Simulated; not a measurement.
## Geometry relaxation of Ga₇P₇H₁₂ (part 1 of 3)

System: Ga₇P₇H₁₂ (26 atoms in the cell).
Method: DFT PBE, scalar-relativistic, plane waves, PAW, no spin polarisation.

The structure derives from an entry of the Crystallography Open Database. It belongs to a series of runs on one base structure; here: wire along [1 1 0], 14 atoms a period, capped with H.

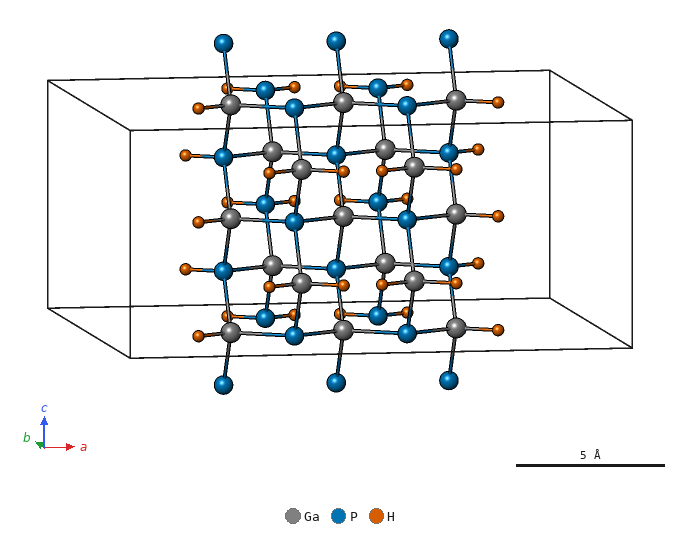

Fig. 1: The input geometry (ball-and-stick view of the 2 repeat of the cell, with the vacuum cut short, seen slightly off an axis; bonded neighbours outside the cell are drawn too). An atom can appear more than once, as a periodic image.

## The input
```yaml
crystal:
  lattice:
    - [19.3, 0.0, 0.0]
    - [0.0, 17.9, 0.0]
    - [0.0, 0.0, 3.8926748946]
  atoms:
    - { symbol: Ga, position: [0.5, 0.4639758138, 0.0] }
    - { symbol: P, position: [0.5, 0.540862317, 0.5] }
    - { symbol: Ga, position: [0.3991535001, 0.6177488202, 0.5] }
    - { symbol: Ga, position: [0.3991535001, 0.3102028073, 0.5] }
    - { symbol: P, position: [0.6008464999, 0.6946353234, 0.0] }
    - { symbol: P, position: [0.6008464999, 0.3870893106, 0.0] }
    - { symbol: Ga, position: [0.6008464999, 0.6177488202, 0.5] }
    - { symbol: Ga, position: [0.6008464999, 0.3102028073, 0.5] }
    - { symbol: P, position: [0.3991535001, 0.6946353234, 0.0] }
    - { symbol: P, position: [0.3991535001, 0.3870893106, 0.0] }
    - { symbol: Ga, position: [0.2983070003, 0.4639758138, 0.0] }
    - { symbol: Ga, position: [0.7016929997, 0.4639758138, 0.0] }
    - { symbol: P, position: [0.2983070003, 0.540862317, 0.5] }
    - { symbol: P, position: [0.7016929997, 0.540862317, 0.5] }
    - { symbol: H, position: [0.4655731702, 0.2595637055, 0.5] }
    - { symbol: H, position: [0.3327338301, 0.2595637055, 0.5] }
    - { symbol: H, position: [0.5407726582, 0.7404362945, 0.0] }
    - { symbol: H, position: [0.6609203416, 0.7404362945, 0.0] }
    - { symbol: H, position: [0.5344268298, 0.2595637055, 0.5] }
    - { symbol: H, position: [0.6672661699, 0.2595637055, 0.5] }
    - { symbol: H, position: [0.4592273418, 0.7404362945, 0.0] }
    - { symbol: H, position: [0.3390796584, 0.7404362945, 0.0] }
    - { symbol: H, position: [0.2318873302, 0.4133367119, 0.0] }
    - { symbol: H, position: [0.7681126698, 0.4133367119, 0.0] }
    - { symbol: H, position: [0.2382331586, 0.5866632881, 0.5] }
    - { symbol: H, position: [0.7617668414, 0.5866632881, 0.5] }
basis:
  ecutwfc: 420
kpoints:
  mp_grid: { grid: [1, 1, 9] }
hamiltonian:
  xc: pbe
scf:
  occupations: { method: gaussian, width: 0.05 }
output:
  forces: true
  stress: true
  eigenvalues: true
  populations: true
  write_density: true
  write_potential: true
  elf: true
  volumetric_format: npy
relax:
  adjacent_minimum: "off"
  f_tol: 0.02
  max_steps: 45
  cell: { fix: [a, b, alpha, beta, gamma], stress_tol: 0.03 }
```

Machine: 4 threads of Intel Xeon @ 2.50GHz (Skylake/Cascade Lake), 32 GiB of memory available, shared host.

Launch command:
```bash
dft run input.yaml --threads 4 --pin off --max-ram 11264MiB --backend cpu --events-out ev --progress --plain --runs-dir out
```

## The program's output
```
Engine: dft, x86_64-unknown-linux-gnu
Pseudopotentials: kind: paw
Pseudopotential: Ga, paw, valence charge 13, recommended cutoff 420 eV (normal), Ga.paw
Pseudopotential: P, paw, valence charge 5, recommended cutoff 420 eV (normal), P.paw
Pseudopotential: H, paw, valence charge 1, recommended cutoff 420 eV (normal), H.paw
Functional definition: PBE
  parameter kappa = 0.804
  parameter beta = 0.06672455060314922
  exchange = pbe_x(kappa = kappa, mu = beta*pi^2/3)
  correlation = pbe_c(beta = beta)
Crystal: 26 atoms, lattice volume = 1344.802 Å³
Basis set: ecut = 420 eV, 26355 PW (Γ), exchange–correlation on 270×240×54 points (8 copies of the dense FFT grid, shifted against one another)
Bands: 95, of which v1, the nominal top of the filled ones, is band 69 counted from 1 (68 counted from 0)
Symmetry: 4 space group operations
Space group: Pmm2 (ITA 25), of the structure as read, at distance tolerance 1.1e-4 Å
k-points: 5 of 9
Non-local potential: Ga, projectors of the file, l = 0: 2, l = 1: 2, l = 2: 3, l = 3: 1
Non-local potential: P, projectors of the file, l = 0: 2, l = 1: 2, l = 2: 2
Non-local potential: H, projectors of the file, l = 0: 2, l = 1: 1
PAW form: soft (Blöchl's): semilocal exchange-correlation on the pseudo side does not see the compensation charge
PAW one-centre angular grid: Ga, 590 points (default); XC on 64 Gauss nodes
PAW one-centre angular grid: P, 110 points (default); XC on 64 Gauss nodes
PAW one-centre angular grid: H, 110 points (default); XC on 64 Gauss nodes
Initial density: superposition of atomic densities (neutral atoms: chi_scale 0, normalization atom), corrected by the library's trained network
Initial wavefunctions: pseudopotential atomic-orbital guess
Functional: x = pbe(κ = 0.804, μ = 0.2195149727645171), c = pbe(β = 0.06672455060314922)
SCF iter   1: F=—  HF=-31962.825198 eV  |F-HF|=—  |Δ(HF+E_count)|=         —  Δρ=4.27e-3  dr2=2.98e0  ethr=1.77e-3  ⟨swp⟩=10.0  Hψ=2667  notcnv=0  defer=28
preconditioner: auto → Resta (q_TF=auto, 1.867 Å⁻¹)  ε∞=1.7  [insulator: Δε(μ)=2.065 eV  Ē_g=13.850 eV  σ=0.050 eV  W_gap=1.00  n_scr=134 (ndim 8)  ℏωp=11.9 eV  f_vac=0.668  D(μ)=0.00/eV (n_scr^D=0)  ε∞_Penn≈1.7  vacuum switching on, ρ_ref=1.4e-2 e/Å³]
SCF iter   2: F=—  HF=-31962.648513 eV  |F-HF|=—  |Δ(HF+E_count)|=   1.77e-1  Δρ=8.83e-3  dr2=1.37e1  ethr=1.77e-3  ⟨swp⟩=3.6  Hψ=686  notcnv=0  defer=98  recentre
preconditioner: auto → LDOS  [metal: Δε(μ)=0.049 eV  Ē_g=13.444 eV  σ=0.050 eV  W_gap=0.47  n_scr=134 (ndim 8)  ℏωp=11.9 eV  f_vac=0.670  D(μ)=23.97/eV (n_scr^D=134)  β→1.0]
SCF iter   3: F=—  HF=-31962.360565 eV  |F-HF|=—  |Δ(HF+E_count)|=   2.88e-1  Δρ=2.70e-3  dr2=1.04e0  ethr=1.77e-3  ⟨swp⟩=3.4  Hψ=650  notcnv=0  defer=81
SCF iter   4: F=—  HF=-31962.167632 eV  |F-HF|=—  |Δ(HF+E_count)|=   1.93e-1  Δρ=1.46e-3  dr2=3.30e-1  ethr=7.56e-4  ⟨swp⟩=2.8  Hψ=590  notcnv=0  defer=102
SCF iter   5: F=—  HF=-31962.108495 eV  |F-HF|=—  |Δ(HF+E_count)|=   5.91e-2  Δρ=1.63e-3  dr2=3.83e-1  ethr=2.39e-4  ⟨swp⟩=4.0  Hψ=536  notcnv=0  defer=102
SCF iter   6: F=—  HF=-31962.090617 eV  |F-HF|=—  |Δ(HF+E_count)|=   1.79e-2  Δρ=2.97e-4  dr2=2.36e-3  ethr=2.39e-4  ⟨swp⟩=1.0  Hψ=550  notcnv=0  defer=102
SCF iter   7: F=—  HF=-31962.090470 eV  |F-HF|=—  |Δ(HF+E_count)|=   1.47e-4  Δρ=1.61e-4  dr2=1.07e-3  ethr=1.71e-6  ⟨swp⟩=3.0  Hψ=588  notcnv=0  defer=102
SCF iter   8: F=—  HF=-31962.090434 eV  |F-HF|=—  |Δ(HF+E_count)|=   3.60e-5  Δρ=6.07e-5  dr2=8.97e-5  ethr=7.77e-7  ⟨swp⟩=2.0  Hψ=459  notcnv=0  defer=102
SCF iter   9: F=—  HF=-31962.090340 eV  |F-HF|=—  |Δ(HF+E_count)|=   9.39e-5  Δρ=3.20e-5  dr2=5.61e-5  ethr=6.50e-8  ⟨swp⟩=2.0  Hψ=592  notcnv=0  defer=102
SCF iter  10: F=—  HF=-31962.090348 eV  |F-HF|=—  |Δ(HF+E_count)|=   8.36e-6  Δρ=1.28e-5  dr2=1.52e-5  ethr=4.07e-8  ⟨swp⟩=2.0  Hψ=391  notcnv=0  defer=102
SCF iter  11: F=—  HF=-31962.090351 eV  |F-HF|=—  |Δ(HF+E_count)|=   2.40e-6  Δρ=8.76e-6  dr2=1.09e-5  ethr=1.10e-8  ⟨swp⟩=1.6  Hψ=389  notcnv=0  defer=102
SCF iter  12: F=—  HF=-31962.090350 eV  |F-HF|=—  |Δ(HF+E_count)|=   5.72e-7  Δρ=2.82e-6  dr2=1.05e-6  ethr=7.93e-9  ⟨swp⟩=2.0  Hψ=403  notcnv=0  defer=102
SCF iter  13: F=-31962.090350 eV  HF=-31962.090350 eV  |F-HF|=7.42e-8  |Δ(HF+E_count)|=   1.21e-8  Δρ=9.47e-7  dr2=9.59e-8  ethr=7.25e-11  ⟨swp⟩=24.4  Hψ=5186  notcnv=0
SCF 1 converged in 13 iterations: F = -31962.090350 eV  dr2 = 9.59e-8
  greatest PAW one-centre occupation: 0.994 electrons in one spin orbital (limit 2), on the Ga atom at site 6 (counted from 0), in its partial waves of l = 2
relax step   1: F+E_penalty+E_count = -31962.09035008 eV  Δ(F+E_penalty+E_count) = +0.000e0 eV  max|allowed force component| = 1.162e0 eV/Å  Δτ_max = 0.0000 Å  P = +0.349 GPa  Ω = 1344.802 Å³  fix = [a, b, alpha, beta, gamma]  reactions: a +0.271, b +0.008 GPa  (13 SCF iters, dr2 threshold 1.00e-7 eV, accepted)
Crystal: 26 atoms, lattice volume = 1349.500 Å³
Basis set: ecut = 420 eV, 26451 PW (Γ), exchange–correlation on 270×240×54 points (8 copies of the dense FFT grid, shifted against one another)
Initial density: handed on by an earlier stage of this run
Initial wavefunctions: those handed on with the density
iter 1 solved again at ethr=3.08e-4 eV; its pass at ethr=3.10e-3 eV (dr2=4.26e-1 eV) is discarded
SCF iter   1: F=—  HF=-31962.964342 eV  |F-HF|=—  |Δ(HF+E_count)|=         —  Δρ=6.88e-3  dr2=4.34e-1  ethr=3.08e-4  ⟨swp⟩=4.8  Hψ=2289  notcnv=0  defer=1
preconditioner: auto → Resta (q_TF=auto, 1.866 Å⁻¹)  ε∞=1.8  [insulator: Δε(μ)=0.754 eV  Ē_g=13.569 eV  σ=0.050 eV  W_gap=1.00  n_scr=134 (ndim 8)  ℏωp=11.9 eV  f_vac=0.667  D(μ)=0.00/eV (n_scr^D=0)  ε∞_Penn≈1.8  vacuum switching on, ρ_ref=1.3e-2 e/Å³]
SCF iter   2: F=—  HF=-31962.884825 eV  |F-HF|=—  |Δ(HF+E_count)|=   7.95e-2  Δρ=3.30e-3  dr2=9.83e-2  ethr=3.08e-4  ⟨swp⟩=5.8  Hψ=927  notcnv=0  defer=1
SCF iter   3: F=—  HF=-31962.881050 eV  |F-HF|=—  |Δ(HF+E_count)|=   3.78e-3  Δρ=1.24e-3  dr2=6.25e-2  ethr=7.12e-5  ⟨swp⟩=2.8  Hψ=685  notcnv=0  defer=100
SCF iter   4: F=—  HF=-31962.870527 eV  |F-HF|=—  |Δ(HF+E_count)|=   1.05e-2  Δρ=2.65e-4  dr2=1.15e-3  ethr=4.53e-5  ⟨swp⟩=2.0  Hψ=495  notcnv=0  defer=100
SCF iter   5: F=—  HF=-31962.870475 eV  |F-HF|=—  |Δ(HF+E_count)|=   5.18e-5  Δρ=8.28e-5  dr2=2.03e-4  ethr=8.31e-7  ⟨swp⟩=3.6  Hψ=968  notcnv=0  defer=93
SCF iter   6: F=—  HF=-31962.870478 eV  |F-HF|=—  |Δ(HF+E_count)|=   2.71e-6  Δρ=3.52e-5  dr2=4.91e-5  ethr=1.47e-7  ⟨swp⟩=2.6  Hψ=691  notcnv=0  defer=93
SCF iter   7: F=—  HF=-31962.870478 eV  |F-HF|=—  |Δ(HF+E_count)|=   1.41e-7  Δρ=1.26e-5  dr2=2.60e-6  ethr=3.56e-8  ⟨swp⟩=2.0  Hψ=469  notcnv=0  defer=93
SCF iter   8: F=-31962.870480 eV  HF=-31962.870480 eV  |F-HF|=1.92e-7  |Δ(HF+E_count)|=   1.63e-6  Δρ=4.39e-6  dr2=3.07e-7  ethr=1.88e-9  ⟨swp⟩=23.4  Hψ=5030  notcnv=0
SCF 2 converged in 8 iterations: F = -31962.870480 eV  dr2 = 3.07e-7
  greatest PAW one-centre occupation: 0.995 electrons in one spin orbital (limit 2), on the Ga atom at site 0 (counted from 0), in its partial waves of l = 2
relax step   2: F+E_penalty+E_count = -31962.87047971 eV  Δ(F+E_penalty+E_count) = -7.801e-1 eV  max|allowed force component| = 5.050e-1 eV/Å  Δτ_max = 0.1950 Å  P = +0.199 GPa  Ω = 1349.500 Å³  energy of the carried Pulay correction = -7.475e-4 eV  fix = [a, b, alpha, beta, gamma]  reactions: a +0.207, b -0.083 GPa  (8 SCF iters, dr2 threshold 2.60e-6 eV, accepted)
[... from here on the SCF iterations and repeated set-up lines of each step are left out, up to the last step ...]
SCF 3 converged in 9 iterations: F = -31963.107120 eV  dr2 = 2.33e-8
relax step   3: F+E_penalty+E_count = -31963.10711993 eV  Δ(F+E_penalty+E_count) = -2.366e-1 eV  max|allowed force component| = 2.194e-1 eV/Å  Δτ_max = 0.1964 Å  P = +0.045 GPa  Ω = 1358.276 Å³  energy of the carried Pulay correction = -2.137e-3 eV  fix = [a, b, alpha, beta, gamma]  reactions: a +0.134, b -0.164 GPa  (9 SCF iters, dr2 threshold 2.60e-6 eV, accepted)
SCF 4 converged in 7 iterations: F = -31963.229602 eV  dr2 = 9.99e-7
relax step   4: F+E_penalty+E_count = -31963.22960218 eV  Δ(F+E_penalty+E_count) = -1.225e-1 eV  max|allowed force component| = 2.172e-1 eV/Å  Δτ_max = 0.2000 Å  P = +0.012 GPa  Ω = 1366.529 Å³  energy of the carried Pulay correction = -3.436e-3 eV  fix = [a, b, alpha, beta, gamma]  reactions: a +0.060, b -0.082 GPa  (7 SCF iters, dr2 threshold 2.60e-6 eV, accepted)
SCF 5 converged in 7 iterations: F = -31963.284766 eV  dr2 = 5.77e-7
relax step   5: F+E_penalty+E_count = -31963.28476557 eV  Δ(F+E_penalty+E_count) = -5.516e-2 eV  max|allowed force component| = 1.327e-1 eV/Å  Δτ_max = 0.1443 Å  P = -0.033 GPa  Ω = 1369.479 Å³  energy of the carried Pulay correction = -3.898e-3 eV  fix = [a, b, alpha, beta, gamma]  reactions: a -0.014, b -0.075 GPa  (7 SCF iters, dr2 threshold 2.60e-6 eV, accepted)
SCF 6 converged in 7 iterations: F = -31963.277004 eV  dr2 = 7.58e-7
relax step   6: F+E_penalty+E_count = -31963.27700435 eV  Δ(F+E_penalty+E_count) = +7.761e-3 eV  max|allowed force component| = 3.592e-1 eV/Å  Δτ_max = 0.2000 Å  P = +0.027 GPa  Ω = 1370.712 Å³  energy of the carried Pulay correction = -4.091e-3 eV  fix = [a, b, alpha, beta, gamma]  (7 SCF iters, dr2 threshold 1.10e-6 eV, rejected (line search))
SCF 7 converged in 12 iterations: F = -31963.302575 eV  dr2 = 5.55e-12
relax step   7: F+E_penalty+E_count = -31963.30257459 eV  Δ(F+E_penalty+E_count) = -1.781e-2 eV  max|allowed force component| = 3.048e-2 eV/Å  Δτ_max = 0.1000 Å  P = -0.012 GPa  Ω = 1369.714 Å³  energy of the carried Pulay correction = -3.935e-3 eV  fix = [a, b, alpha, beta, gamma]  reactions: a +0.011, b -0.048 GPa  (12 SCF iters, accepted)
SCF 8 converged in 8 iterations: F = -31963.307106 eV  dr2 = 1.63e-8
relax step   8: F+E_penalty+E_count = -31963.30710563 eV  Δ(F+E_penalty+E_count) = -4.531e-3 eV  max|allowed force component| = 1.873e-2 eV/Å  Δτ_max = 0.1000 Å  P = -0.020 GPa  Ω = 1370.314 Å³  energy of the carried Pulay correction = -4.029e-3 eV  fix = [a, b, alpha, beta, gamma]  reactions: a -0.002, b -0.053 GPa  (8 SCF iters, dr2 threshold 5.81e-8 eV, accepted)
SCF 9 converged in 12 iterations: F = -31963.307356 eV  dr2 = 4.12e-13
relax step   9: F+E_penalty+E_count = -31963.30735647 eV  Δ(F+E_penalty+E_count) = -2.508e-4 eV  max|allowed force component| = 3.853e-2 eV/Å  Δτ_max = 0.0279 Å  P = -0.009 GPa  Ω = 1370.531 Å³  energy of the carried Pulay correction = -4.063e-3 eV  fix = [a, b, alpha, beta, gamma]  reactions: a +0.012, b -0.043 GPa  (12 SCF iters, accepted)
SCF 10 converged in 8 iterations: F = -31963.306864 eV  dr2 = 1.10e-9
relax step  10: F+E_penalty+E_count = -31963.30686425 eV  Δ(F+E_penalty+E_count) = +4.922e-4 eV  max|allowed force component| = 4.142e-2 eV/Å  Δτ_max = 0.0097 Å  P = -0.002 GPa  Ω = 1370.644 Å³  energy of the carried Pulay correction = -4.080e-3 eV  fix = [a, b, alpha, beta, gamma]  (8 SCF iters, dr2 threshold 9.28e-8 eV, rejected (line search))
SCF 11 converged in 12 iterations: F = -31963.307496 eV  dr2 = 2.17e-13
relax step  11: F+E_penalty+E_count = -31963.30749604 eV  Δ(F+E_penalty+E_count) = -1.396e-4 eV  max|allowed force component| = 6.617e-3 eV/Å  Δτ_max = 0.0033 Å  P = -0.012 GPa  Ω = 1370.692 Å³  energy of the carried Pulay correction = -4.088e-3 eV  fix = [a, b, alpha, beta, gamma]  reactions: a +0.005, b -0.040 GPa  (12 SCF iters, accepted)
Initial wavefunctions: pseudopotential atomic-orbital guess (no wavefunctions were taken with the density)
iter 1 solved again at ethr=4.07e-6 eV; its pass at ethr=3.10e-3 eV (dr2=5.61e-3 eV) is discarded
SCF iter   1: F=—  HF=-31963.287969 eV  |F-HF|=—  |Δ(HF+E_count)|=         —  Δρ=1.76e-4  dr2=1.05e-5  ethr=4.07e-6  ⟨swp⟩=5.6  Hψ=3655  notcnv=0
eigensolver tolerance schedule: the retry pair's looser diagonalisation over-reported the residual by 532.83 of it (diagonalisation noise at 2.33 of the residual, at the tolerance the schedule requests for it); recorded, not acted on — ethr = c·dr2/N_el stays at c = 1.0e-1
preconditioner: auto → Resta (q_TF=auto, 1.861 Å⁻¹)  ε∞=1.7  [insulator: Δε(μ)=1.524 eV  Ē_g=13.674 eV  σ=0.050 eV  W_gap=1.00  n_scr=146 (ndim 8)  ℏωp=11.8 eV  f_vac=0.665  D(μ)=0.00/eV (n_scr^D=0)  ε∞_Penn≈1.7  vacuum switching on, ρ_ref=1.4e-2 e/Å³]
SCF iter   2: F=—  HF=-31963.304240 eV  |F-HF|=—  |Δ(HF+E_count)|=   1.63e-2  Δρ=8.86e-5  dr2=3.67e-6  ethr=7.61e-9  ⟨swp⟩=3.0  Hψ=1081  notcnv=0
SCF iter   3: F=—  HF=-31963.311173 eV  |F-HF|=—  |Δ(HF+E_count)|=   6.93e-3  Δρ=2.57e-5  dr2=1.38e-6  ethr=2.66e-9  ⟨swp⟩=4.0  Hψ=1130  notcnv=0
SCF iter   4: F=—  HF=-31963.312245 eV  |F-HF|=—  |Δ(HF+E_count)|=   1.07e-3  Δρ=2.51e-6  dr2=8.23e-8  ethr=9.99e-10  ⟨swp⟩=3.0  Hψ=928  notcnv=0  defer=2
SCF iter   5: F=—  HF=-31963.312266 eV  |F-HF|=—  |Δ(HF+E_count)|=   2.13e-5  Δρ=7.07e-7  dr2=2.25e-8  ethr=5.96e-11  ⟨swp⟩=2.4  Hψ=848  notcnv=0  defer=3
SCF iter   6: F=—  HF=-31963.312267 eV  |F-HF|=—  |Δ(HF+E_count)|=   4.78e-8  Δρ=4.08e-7  dr2=2.19e-9  ethr=1.63e-11  ⟨swp⟩=2.2  Hψ=546  notcnv=0  defer=3
SCF iter   7: F=—  HF=-31963.312268 eV  |F-HF|=—  |Δ(HF+E_count)|=   9.75e-7  Δρ=1.15e-7  dr2=3.55e-10  ethr=1.58e-12  ⟨swp⟩=2.6  Hψ=758  notcnv=0  defer=3
SCF iter   8: F=-31963.312268 eV  HF=-31963.312268 eV  |F-HF|=3.33e-9  |Δ(HF+E_count)|=   9.67e-8  Δρ=3.86e-8  dr2=4.47e-11  ethr=1.00e-12  ⟨swp⟩=20.2  Hψ=3538  notcnv=0
SCF 12 converged in 8 iterations: F = -31963.312268 eV  dr2 = 4.47e-11
relax step  12: F+E_penalty+E_count = -31963.31226762 eV  Δ(F+E_penalty+E_count) = -4.772e-3 eV  max|allowed force component| = 6.611e-3 eV/Å  Δτ_max = 0.0000 Å  P = -0.009 GPa  Ω = 1370.692 Å³  fix = [a, b, alpha, beta, gamma]  reactions: a +0.005, b -0.039 GPa  stress off target by 5.42e-3 GPa on what of the cell is left free  SCF on the basis re-selected at this cell (its energy is not comparable with the rows above)  (8 SCF iters)
```

Time and hardware: the PBE cell relaxation behind this (26 atoms in its input) needed 7.2 min of wall time on 4 threads of Intel Xeon Platinum 8259CL (Skylake/Cascade Lake). The machine was shared, so the time is rough. The program was a development build.
